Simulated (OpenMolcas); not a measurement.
# Multiconfigurational calculation for Mn³⁺

- system: Mn³⁺, among 6 point charges of −1 e at 2.1 Å, tetragonal octahedron (D4h), axial distortion 0.81, whose field is part of the energies.
- method: state-averaged SS-CASPT2, IPEA shift 0.25, imaginary shift 0.1 hartree, closed shells 3s 3p correlated, active space 4 electrons in the shell 3d, basis ANO-RCC-VTZP, DKH2 scalar Hamiltonian, spin-orbit coupling by RASSI with atomic mean-field integrals (OpenMolcas)

The input:
```
&GATEWAY
Coord
1

Mn 0.0 0.0 0.0
Basis=ANO-RCC-VTZP
Group=XYZ
NoMove
AngMom=0.0 0.0 0.0
AMFI
XField
3 Angstrom 0
2.100000 0.000000 0.000000 -1.000000
0.000000 2.100000 0.000000 -1.000000
0.000000 0.000000 1.701000 -1.000000
&SEWARD
&RASSCF
FileOrb=start.orb
Symmetry=1
Spin=5
nActEl=4 0 0
Inactive=3 6
Ras2=5 0
CIRoot=5 5 1
SDav=5
CIMx=300
Iter=120 100
PrWF=0.3
OrbListing=Nothing
MaxOrb=0
>>> COPY $Project.JobIph JOB001
&RASSCF
FileOrb=start.orb
Symmetry=1
Spin=3
nActEl=4 0 0
Inactive=3 6
Ras2=5 0
CIRoot=45 45 1
SDav=45
CIMx=300
Iter=120 100
PrWF=0.3
OrbListing=Nothing
MaxOrb=0
>>> COPY $Project.JobIph JOB002
&RASSCF
FileOrb=start.orb
Symmetry=1
Spin=1
nActEl=4 0 0
Inactive=3 6
Ras2=5 0
CIRoot=50 50 1
SDav=50
CIMx=300
Iter=120 100
PrWF=0.3
OrbListing=Nothing
MaxOrb=0
>>> COPY $Project.JobIph JOB003
&RASSI
NrOfJobIphs=3 5 45 50
1 2 3 4 5
1 2 3 4 5 6 7 8 9 10 11 12 13 14 15 16 17 18 19 20 21 22 23 24 25 26 27
28 29 30 31 32 33 34 35 36 37 38 39 40 41 42 43 44 45
1 2 3 4 5 6 7 8 9 10 11 12 13 14 15 16 17 18 19 20 21 22 23 24 25 26 27
28 29 30 31 32 33 34 35 36 37 38 39 40 41 42 43 44 45 46 47 48 49 50
IphNames
JOB001
JOB002
JOB003
EJob
SpinOrbit
DIPRint=1.0
SOCoupling=1000.0
Subsets=2
Property=9
'ANGMOM' 1 'ANGMOM' 2 'ANGMOM' 3 'MLTPL  1' 1 'MLTPL  1' 2 'MLTPL  1' 3
'AMFI' 1 'AMFI' 2 'AMFI' 3
SOProperty=3
'ANGMOM' 1 'ANGMOM' 2 'ANGMOM' 3
>>> COPY JOB001 $Project.JobIph
&CASPT2
Multistate=5 1 2 3 4 5
NoMult
Frozen=2 3
IPEA=0.25
Imaginary=0.1
MaxIter=60
WThr=0.0 0.3 0.05
PrWF=0.5
NoMix
>>> COPY JOB002 $Project.JobIph
&CASPT2
Multistate=45 1 2 3 4 5 6 7 8 9 10 11 12 13 14 15 16 17 18 19 20 21 22
23 24 25 26 27 28 29 30 31 32 33 34 35 36 37 38 39 40 41 42 43 44 45
NoMult
Frozen=2 3
IPEA=0.25
Imaginary=0.1
MaxIter=60
WThr=0.0 0.3 0.05
PrWF=0.5
NoMix
>>> COPY JOB003 $Project.JobIph
&CASPT2
Multistate=50 1 2 3 4 5 6 7 8 9 10 11 12 13 14 15 16 17 18 19 20 21 22
23 24 25 26 27 28 29 30 31 32 33 34 35 36 37 38 39 40 41 42 43 44 45 46
47 48 49 50
NoMult
Frozen=2 3
IPEA=0.25
Imaginary=0.1
MaxIter=60
WThr=0.0 0.3 0.05
PrWF=0.5
NoMix
```

The file start.orb holds starting orbitals from an earlier step. A driver script formed the levels outside the program, from RASSI's spin-orbit matrix and the CASPT2 energies (for multi-state variants, the effective Hamiltonian), averaged over the components of each term or state. The log and the time are those of the CASPT2 step.

Hardware: 1 CPU thread, shared host.

Run as:
```bash
OMP_NUM_THREADS=1 MOLCAS_MEM=1689 MOLCAS_PROJECT=a pymolcas a.inp > a.log  # once for each step of the input, in one work folder
```

The program's output (extracts):
```
--- CASPT2 ---
Orbital specifications:
      -----------------------

      Symmetry species                           1   2
                                                ag  au
      Frozen orbitals                            2   3
      Inactive orbitals                          1   3
      Active orbitals                            5   0
      Secondary orbitals                        22  23
      Deleted orbitals                           0   0
      Number of basis functions                 30  29
Type of calculation                        SS-CASPT2
      Fock operator                              state-specific
      IPEA shift                                 0.25
      Real shift                                 0.00
      Imaginary shift                            0.10
      The input orbitals will be transformed to quasi-canonical
Reference energy:       -1160.3184826915
      E2 (Non-variational):      -0.3685771710
      Shift correction:          -0.0000710547
      E2 (Variational):          -0.3686482257
      Total energy:           -1160.6871309172
      Residual norm:              0.0000001406
      Reference weight:           0.95620
      Contributions to the CASPT2 correlation energy
      Active & Virtual Only:         -0.0447371672
      One Inactive Excited:          -0.1855426197
      Two Inactive Excited:          -0.1382973841
Reference energy:       -1160.3021133665
      E2 (Non-variational):      -0.3685307270
      Shift correction:          -0.0000703520
      E2 (Variational):          -0.3686010790
      Total energy:           -1160.6707144455
      Residual norm:              0.0000004006
      Reference weight:           0.95627
      Contributions to the CASPT2 correlation energy
      Active & Virtual Only:         -0.0447076454
      One Inactive Excited:          -0.1857051068
      Two Inactive Excited:          -0.1381179748
::    CASPT2 Root  1     Total energy:  -1160.68713092
::    CASPT2 Root  2     Total energy:  -1160.67071445
::    CASPT2 Root  3     Total energy:  -1160.67071445
::    CASPT2 Root  4     Total energy:  -1160.66537575
::    CASPT2 Root  5     Total energy:  -1160.65867694
--- CASPT2 ---
Orbital specifications:
      -----------------------

      Symmetry species                           1   2
                                                ag  au
      Frozen orbitals                            2   3
      Inactive orbitals                          1   3
      Active orbitals                            5   0
      Secondary orbitals                        22  23
      Deleted orbitals                           0   0
      Number of basis functions                 30  29
Type of calculation                        SS-CASPT2
      Fock operator                              state-specific
      IPEA shift                                 0.25
      Real shift                                 0.00
      Imaginary shift                            0.10
      The input orbitals will be transformed to quasi-canonical
Reference energy:       -1160.2089918764
      E2 (Non-variational):      -0.3766496952
      Shift correction:          -0.0000839210
      E2 (Variational):          -0.3767336162
      Total energy:           -1160.5857254926
      Residual norm:              0.0000006015
      Reference weight:           0.95445
      Contributions to the CASPT2 correlation energy
      Active & Virtual Only:         -0.0495691733
      One Inactive Excited:          -0.1918913037
      Two Inactive Excited:          -0.1351892182
Reference energy:       -1160.2067512943
      E2 (Non-variational):      -0.3781313471
      Shift correction:          -0.0000813590
      E2 (Variational):          -0.3782127062
      Total energy:           -1160.5849640004
      Residual norm:              0.0000000954
      Reference weight:           0.95412
      Contributions to the CASPT2 correlation energy
      Active & Virtual Only:         -0.0490184931
      One Inactive Excited:          -0.1952374867
      Two Inactive Excited:          -0.1338753674
::    CASPT2 Root  1     Total energy:  -1160.58572549
::    CASPT2 Root  2     Total energy:  -1160.58496400
::    CASPT2 Root  3     Total energy:  -1160.58314738
::    CASPT2 Root  4     Total energy:  -1160.58314740
::    CASPT2 Root  5     Total energy:  -1160.57868941
::    CASPT2 Root  6     Total energy:  -1160.57853091
::    CASPT2 Root  7     Total energy:  -1160.57585877
::    CASPT2 Root  8     Total energy:  -1160.57585877
::    CASPT2 Root  9     Total energy:  -1160.57812684
::    CASPT2 Root 10     Total energy:  -1160.57312460
::    CASPT2 Root 11     Total energy:  -1160.57312461
::    CASPT2 Root 12     Total energy:  -1160.56940455
::    CASPT2 Root 13     Total energy:  -1160.57164982
::    CASPT2 Root 14     Total energy:  -1160.57164983
::    CASPT2 Root 15     Total energy:  -1160.57157098
::    CASPT2 Root 16     Total energy:  -1160.56874851
::    CASPT2 Root 17     Total energy:  -1160.56874852
::    CASPT2 Root 18     Total energy:  -1160.56388940
::    CASPT2 Root 19     Total energy:  -1160.56393949
::    CASPT2 Root 20     Total energy:  -1160.56015070
::    CASPT2 Root 21     Total energy:  -1160.56015068
::    CASPT2 Root 22     Total energy:  -1160.55631301
::    CASPT2 Root 23     Total energy:  -1160.55631302
::    CASPT2 Root 24     Total energy:  -1160.55072578
::    CASPT2 Root 25     Total energy:  -1160.55247751
::    CASPT2 Root 26     Total energy:  -1160.55116801
::    CASPT2 Root 27     Total energy:  -1160.55016613
::    CASPT2 Root 28     Total energy:  -1160.54754806
::    CASPT2 Root 29     Total energy:  -1160.54080653
::    CASPT2 Root 30     Total energy:  -1160.54080653
--- CASPT2 ---
Orbital specifications:
      -----------------------

      Symmetry species                           1   2
                                                ag  au
      Frozen orbitals                            2   3
      Inactive orbitals                          1   3
      Active orbitals                            5   0
      Secondary orbitals                        22  23
      Deleted orbitals                           0   0
      Number of basis functions                 30  29
Type of calculation                        SS-CASPT2
      Fock operator                              state-specific
      IPEA shift                                 0.25
      Real shift                                 0.00
      Imaginary shift                            0.10
      The input orbitals will be transformed to quasi-canonical
Reference energy:       -1160.1605328547
      E2 (Non-variational):      -0.3817420480
      Shift correction:          -0.0000829264
      E2 (Variational):          -0.3818249744
      Total energy:           -1160.5423578291
      Residual norm:              0.0000005479
      Reference weight:           0.95355
      Contributions to the CASPT2 correlation energy
      Active & Virtual Only:         -0.0503911622
      One Inactive Excited:          -0.2003716179
      Two Inactive Excited:          -0.1309792679
Reference energy:       -1160.1604199352
      E2 (Non-variational):      -0.3817974324
      Shift correction:          -0.0000823037
      E2 (Variational):          -0.3818797360
      Total energy:           -1160.5422996712
      Residual norm:              0.0000005613
      Reference weight:           0.95358
      Contributions to the CASPT2 correlation energy
      Active & Virtual Only:         -0.0503028025
      One Inactive Excited:          -0.2007463006
      Two Inactive Excited:          -0.1307483293
::    CASPT2 Root  1     Total energy:  -1160.54235783
::    CASPT2 Root  2     Total energy:  -1160.54229967
::    CASPT2 Root  3     Total energy:  -1160.53386588
::    CASPT2 Root  4     Total energy:  -1160.53239290
::    CASPT2 Root  5     Total energy:  -1160.53239291
::    CASPT2 Root  6     Total energy:  -1160.53821374
::    CASPT2 Root  7     Total energy:  -1160.52807716
::    CASPT2 Root  8     Total energy:  -1160.52613436
::    CASPT2 Root  9     Total energy:  -1160.52613436
::    CASPT2 Root 10     Total energy:  -1160.52898498
::    CASPT2 Root 11     Total energy:  -1160.52872538
::    CASPT2 Root 12     Total energy:  -1160.52872538
::    CASPT2 Root 13     Total energy:  -1160.52768162
::    CASPT2 Root 14     Total energy:  -1160.52260400
::    CASPT2 Root 15     Total energy:  -1160.52260400
::    CASPT2 Root 16     Total energy:  -1160.52901167
::    CASPT2 Root 17     Total energy:  -1160.51801278
::    CASPT2 Root 18     Total energy:  -1160.52149709
::    CASPT2 Root 19     Total energy:  -1160.51048463
::    CASPT2 Root 20     Total energy:  -1160.51048465
::    CASPT2 Root 21     Total energy:  -1160.50983330
::    CASPT2 Root 22     Total energy:  -1160.50660950
::    CASPT2 Root 23     Total energy:  -1160.50169889
::    CASPT2 Root 24     Total energy:  -1160.50213185
::    CASPT2 Root 25     Total energy:  -1160.49189591
::    CASPT2 Root 26     Total energy:  -1160.48804305
::    CASPT2 Root 27     Total energy:  -1160.48276381
::    CASPT2 Root 28     Total energy:  -1160.48276383
::    CASPT2 Root 29     Total energy:  -1160.47653429
::    CASPT2 Root 30     Total energy:  -1160.47653429
```

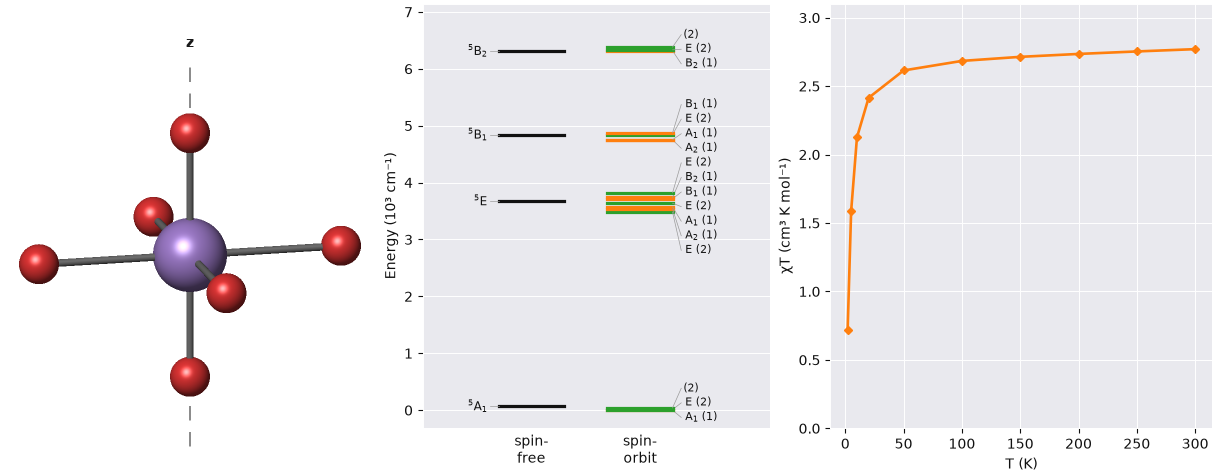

Figure 1. Mn³⁺ (3d⁴) among 6 point charges of −1 e at 2.1 Å, arranged as: tetragonal octahedron (D4h), axial distortion 0.81, with its levels and susceptibility. Labels give the representation in O, Td, D4 or D3 as the site allows (double group for half-integer spin) where it could be assigned and, in brackets, the degeneracy; spin-free states, where drawn, share the zero of the spin-orbit levels. Powder susceptibility by Van Vleck's formula. The ground level is A₁, non-degenerate, 100 % from states of spin multiplicity 5. The next level lies at 9.9 cm⁻¹ (E). The lowest spin-free state is ⁵A₁, from the free-ion D term; of the same spin there follow at 3,600 cm⁻¹ (⁵E), 4,770 cm⁻¹ (⁵B₁) and 6,240 cm⁻¹ (⁵B₂) above it. χT is 0.717 cm³ K mol⁻¹ at 2 K and 2.77 at 300 K, an effective moment of 4.71 μB.

Summary:

- outcome: converged
- energy of the lowest spin-free term: −1160.68713 hartree
- energy of the lowest spin-orbit level: −1160.68745 hartree
- CASPT2 correlation energy: −0.3686 hartree
- largest spread among components of a term: 0.0 cm⁻¹
- lowest reference weight: 0.940
- wall time: 11 s

Remarks:

Limits: point charges lack covalency, field too small at true ligand charges; small active space favours high spin, ground spin may be wrong.
